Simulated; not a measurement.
# Mg4H14S4: single-point calculation

Mg4H14S4 (Mg4S4 wurtzite atom sphere), multiplicity 3, computed with UKS PBE0-D4/def2-SVP.

The geometry comes from this level: r2SCAN-D4/def2-SVP.

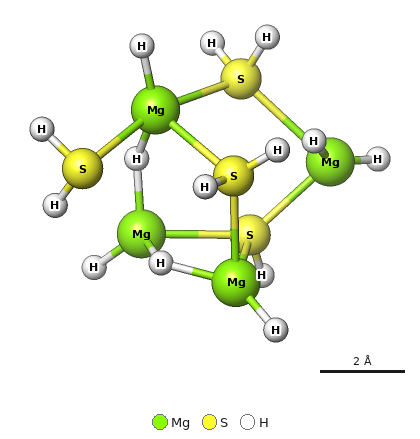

*The structure as given in the input (ball-and-stick view, seen at a tilt). Sticks mark near contacts.*

Bond lengths as drawn: H–Mg 1.71 to 1.93 Å, H–S 1.35 to 1.36 Å and Mg–S 2.56 to 2.91 Å.

**Key numbers**

| quantity | value |
| --- | --- |
| outcome | converged |
| total energy | −65295.8988 eV |
| mean-field energy | −65295.1583 eV |
| dispersion energy | −0.7405 eV |
| ⟨S²⟩ | 2.014 |
| SCF solution under orbital rotations | stable |
| HOMO (either spin) | −1.89 eV |
| LUMO (either spin) | −6.11 eV |
| hardware | 4 threads of Arm Neoverse V2, 23 GiB of memory available, shared host |
| wall time | 40 s (CPU time 2.6 min) |
| peak memory | 1.5 GiB |

**Input**
```yaml
crystal:
  periodic: [false, false, false]
  atoms:
    - {symbol: Mg, position_ang: [-2.967987, -0.455885, -1.536498]}
    - {symbol: S, position_ang: [-1.873656, -1.939081, 0.718630]}
    - {symbol: Mg, position_ang: [1.844553, -0.806124, -1.334062]}
    - {symbol: S, position_ang: [-0.518969, -0.351115, -2.390416]}
    - {symbol: S, position_ang: [2.751235, 0.885034, 2.262435]}
    - {symbol: Mg, position_ang: [0.435042, -0.726480, 1.795066]}
    - {symbol: Mg, position_ang: [0.461782, 1.960296, -1.873556]}
    - {symbol: S, position_ang: [-0.465838, 1.656347, 0.737445]}
    - {symbol: H, position_ang: [-4.132051, -1.192933, -2.558515]}
    - {symbol: H, position_ang: [-2.689595, 0.545359, -0.100026]}
    - {symbol: H, position_ang: [-1.688250, -3.226524, 1.122309]}
    - {symbol: H, position_ang: [-2.805335, -1.686552, 1.663159]}
    - {symbol: H, position_ang: [1.222153, -1.359805, 0.315724]}
    - {symbol: H, position_ang: [3.114455, -1.599013, -2.180949]}
    - {symbol: H, position_ang: [-0.443681, -0.536380, -3.726017]}
    - {symbol: H, position_ang: [3.644464, 0.456700, 1.341347]}
    - {symbol: H, position_ang: [3.219910, 0.070608, 3.234636]}
    - {symbol: H, position_ang: [0.140232, -0.965843, 3.472593]}
    - {symbol: H, position_ang: [0.157794, 3.495968, -2.553001]}
    - {symbol: H, position_ang: [1.866569, 1.095402, -1.030251]}
    - {symbol: H, position_ang: [-1.622884, 2.155994, 1.218713]}
    - {symbol: H, position_ang: [0.350056, 2.524035, 1.401225]}
basis:
  gaussian: {orbitals: def2-SVP}
magnetization: {spin_polarized: true, initial_magnetization: 2}
hamiltonian: {xc: pbe0, dispersion: d4}
scf: {omitted_lower_state_checks: [starts]}
output: {orbitals: {seedname: orbitals}}
```

Launched with:
```bash
dft run in.yaml --threads 4 --pin off --events-out ev --progress --plain --max-ram 4787MiB
```

**What the program printed**
```
Functional definition: PBE0
  name "PBE0"
  cite "Adamo & Barone, J. Chem. Phys. 110, 6158 (1999) doi:10.1063/1.478522"
  cite "Perdew, Burke & Ernzerhof, Phys. Rev. Lett. 77, 3865 (1996) doi:10.1103/PhysRevLett.77.3865"
  parent pbe
  parameter a = 0.25
  parameter kappa = 0.804
  parameter beta = 0.06672455060314922
  exchange = (1 - a)*pbe_x(kappa = kappa, mu = beta*pi^2/3) + a*exact_x
  correlation = pbe_c(beta = beta)
these checks for a lower state are left out or cut short: starts
1940 factors; integrals over basis functions are off by at most 1.1e-3 eV
mean field evaluation 1: about -65291.2774 eV, gradient 1.6e1 eV
mean field evaluation 2: about -65285.8056 eV, gradient 2.4e1 eV
mean field evaluation 4: about -65292.9571 eV, gradient 1.1e1 eV
mean field evaluation 8: about -65294.6301 eV, gradient 8.7e-1 eV
mean field evaluation 16: about -65295.1456 eV, gradient 2.3e-1 eV
mean field evaluation 32: about -65295.1582 eV, gradient 3.0e-3 eV
mean field -65295.15822589 eV, -2399.5528061535 hartree, gradient 5.1e-6 eV, S^2 2.013933; 0 other end points of the search recorded, 0 dependent functions left out
reference -65295.15830118 eV, -2399.5528089204 hartree; 64, 62 occupied and 150, 152 virtual orbitals, 1940 factors
Total energy: -65295.89877896 eV, -2399.5800209769 hartree
Checks for a lower state left out: starts
```

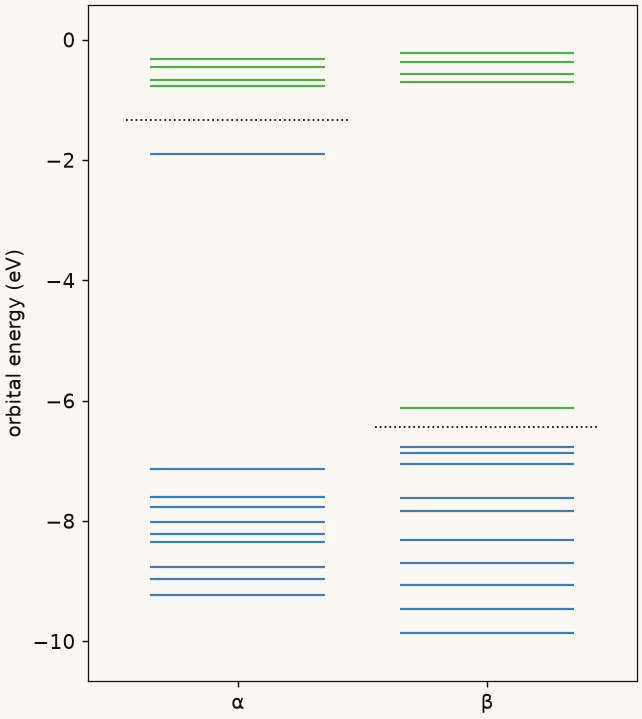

*Orbital energies near the frontier for α and β spins; the dotted line parts filled from empty levels, and levels within 0.02 eV of each other stand side by side.*

α: highest filled −1.89 eV, lowest empty −0.77 eV, 1.12 eV apart; β: highest filled −6.76 eV, lowest empty −6.11 eV, 0.65 eV apart.
